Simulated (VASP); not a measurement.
# How the atoms sit in CrAgSe₂

CrAgSe₂, monoclinic, space group Cm (No. 8); a = 6.090 Å, b = 3.618 Å, c = 7.240 Å and β = 106.5°. The picture shows the structure after relaxing cell and atoms with LDA in VASP.

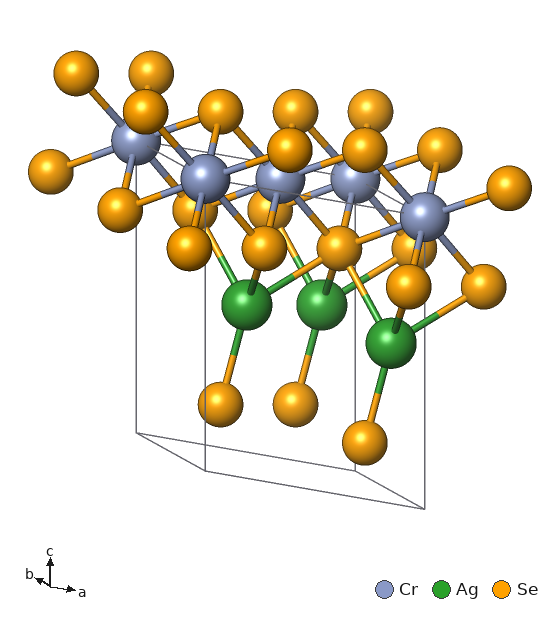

Thin lines mark the conventional cell. Atoms beyond the cell are drawn where they complete the neighbours of those inside.

Around each Cr lie six Se, at the corners of an octahedron, 2.46–2.50 Å away. Each Ag has four Se neighbours, one at 2.47 Å and three at 2.69 Å. The CrSe₆ octahedra share edges with one another. Taken together, the bonds run through the whole crystal in three dimensions.

The conventional cell holds 2 formula units in 153.0 Å³, which makes a density of 6.90 g/cm³.

Measured cost: 22 min on 8 MPI ranks of Intel Xeon 6975P-C (Granite Rapids), shared host (VASP, cell relaxation, LDA, spin-polarised, CrAgSe2, 8 atoms, k-mesh 8×8×4, cutoff 450 eV).
